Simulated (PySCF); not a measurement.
**CH3N (methanimine): CF22D/pcseg-0 (density fitting with aug-cc-pvtz-jkfit)**

Aim: the energy change on altering one bond length of CH3N (methanimine) at CF22D/pcseg-0 (density fitting with aug-cc-pvtz-jkfit), from 2 runs. 

Program for the calculation: PySCF 2.14.0.

4 further runs of the same task are left out: 2 that didn't finish, 2 set aside as unsound or not needed.

**The experiment to reproduce.**

NIST CCCBDB quotes, for the gas: dipole moment 2 D.

The runs below are set against these values where they give the same quantity.

## 1. Starting point

CH3N has 5 atoms, charge 0, and is taken as a singlet. SMILES: `C=N`. Geometry: relaxed at PBE0-D4/def2-TZVP.

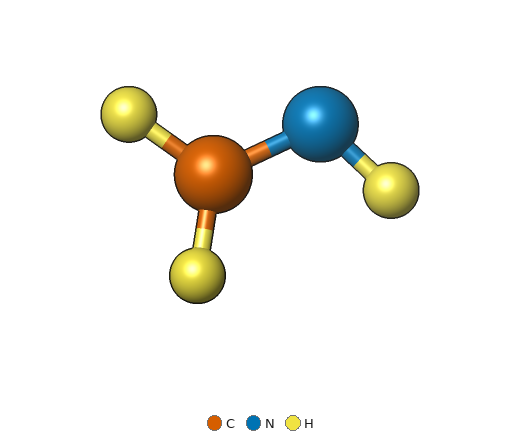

Viewed from a chosen angle; carbon orange, nitrogen blue, hydrogen yellow.

## 2. Energy and forces at CF22D/pcseg-0 (density fitting with aug-cc-pvtz-jkfit)

job.py reads:

```python
import pyscf.grad
from pyscf import gto, dft

molecule = gto.M(
    atom=[
    ('C', (-0.037200, -0.386500, 0.038000)),
    ('N', (0.623200, 0.654300, -0.225900)),
    ('H', (-1.090200, -0.400600, 0.342700)),
    ('H', (0.457500, -1.356900, -0.036200)),
    ('H', (0.046700, 1.489800, -0.118600)),
],
    basis='pcseg-0',
    verbose=4,
    max_memory=1860,
)

mf = dft.RKS(molecule, xc='cf22d')
mf = mf.density_fit(auxbasis='aug-cc-pvtz-jkfit')
mf.kernel()

e_final = mf.e_tot
print(f'total energy: {e_final:.8f} hartree')
grad = mf.Gradients().kernel()
```

Started as:

```bash
$ OMP_NUM_THREADS=1 python job.py
```

Output:

```text
PySCF version 2.14.0

[... 71 lines left out ...]
converged SCF energy = -94.235800475103
total energy: -94.23580048 hartree
[... 1 line left out ...]
******** <class 'pyscf.df.grad.rks.Gradients'> for <class 'pyscf.df.df_jk.DFRKS'> ********
unit = Eh/Bohr
grid_response = False
Calc dispersion correction with DFTD3.
Parameters: xc=cf22d, version=d3zero, atm=False
--------------- DFRKS gradients ---------------
         x                y                z
0 C     0.0093653390     0.0256556846    -0.0045035462
1 N    -0.0213698127    -0.0107993444     0.0069953976
2 H     0.0066205849     0.0012848105    -0.0019963227
3 H    -0.0017066733     0.0061180938     0.0000761447
4 H     0.0071000809    -0.0221883667    -0.0004728380
----------------------------------------------
```

Wall time 2.2 s (1 thread of Arm Neoverse V1, shared host); peak memory 0.29 GiB.

## 3. The distorted shape

run.py reads:

```python
from pyscf import gto, dft

mol = gto.M(
    atom=[
    ('C', (0.028840, -0.282420, 0.011610)),
    ('N', (0.623200, 0.654300, -0.225900)),
    ('H', (-1.024160, -0.296520, 0.316310)),
    ('H', (0.523540, -1.252820, -0.062590)),
    ('H', (0.046700, 1.489800, -0.118600)),
],
    max_memory=1860,
    verbose=4,
    basis='pcseg-0',
)

calc0 = dft.RKS(mol, xc='cf22d')
calc0 = calc0.density_fit(auxbasis='aug-cc-pvtz-jkfit')
calc0.kernel()

energy = calc0.e_tot
print('E(%s) = %.9f' % ('CF22D', energy))
grad = calc0.nuc_grad_method().kernel()
```

Started as:

```bash
$ OMP_NUM_THREADS=1 python run.py
```

Output:

```text
PySCF version 2.14.0

[... 71 lines left out ...]
converged SCF energy = -94.1967682849227
[... 2 lines left out ...]
******** <class 'pyscf.df.grad.rks.Gradients'> for <class 'pyscf.df.df_jk.DFRKS'> ********
unit = Eh/Bohr
grid_response = False
Calc dispersion correction with DFTD3.
Parameters: xc=cf22d, version=d3zero, atm=False
--------------- DFRKS gradients ---------------
         x                y                z
0 C     0.1424026702     0.2574643457    -0.0592008765
1 N    -0.1552262435    -0.2498751553     0.0624614765
2 H     0.0113814747     0.0072588830    -0.0037915435
3 H     0.0023170317     0.0148969401    -0.0017043630
4 H    -0.0008363091    -0.0297382910     0.0023485584
----------------------------------------------
```

It took 2.2 s on 1 thread of Arm Neoverse V1, shared host; peak memory 0.29 GiB.

## 4. What came out

At CF22D/pcseg-0 (density fitting with aug-cc-pvtz-jkfit):

| quantity | value |
| --- | --- |
| first shape: total energy | -94.23580 Eh |
| first shape: dipole moment | 2.32 D |
| first shape: HOMO energy | -8.23 eV |
| first shape: LUMO energy | 0.92 eV |
| first shape: HOMO–LUMO gap | 9.15 eV |
| first shape: dispersion energy | -0.01 kJ/mol |
| first shape: largest force on an atom | 1.423 eV/Å |
| distorted shape: total energy | -94.19677 Eh |
| distorted shape: dipole moment | 2.17 D |
| distorted shape: HOMO energy | -7.85 eV |
| distorted shape: LUMO energy | 1.97 eV |
| distorted shape: HOMO–LUMO gap | 9.82 eV |
| distorted shape: dispersion energy | -0.01 kJ/mol |
| distorted shape: largest force on an atom | 15.464 eV/Å |
| energy change with the C1–N2 bond shortened from 1.261 to 1.135 Å | 1.062 eV |

With the C1–N2 bond shortened from 1.261 to 1.135 Å the energy rises by 1.06 eV (24 kcal/mol). The first shape isn't relaxed at this level, so the change isn't measured from a minimum. The largest force (first shape) is 1.42 eV/Å: the shape isn't a stationary point for this species at this level. Experiment gives 2.00 D for the dipole moment (NIST CCCBDB), so the computed value is 0.32 D (16 %) too high.
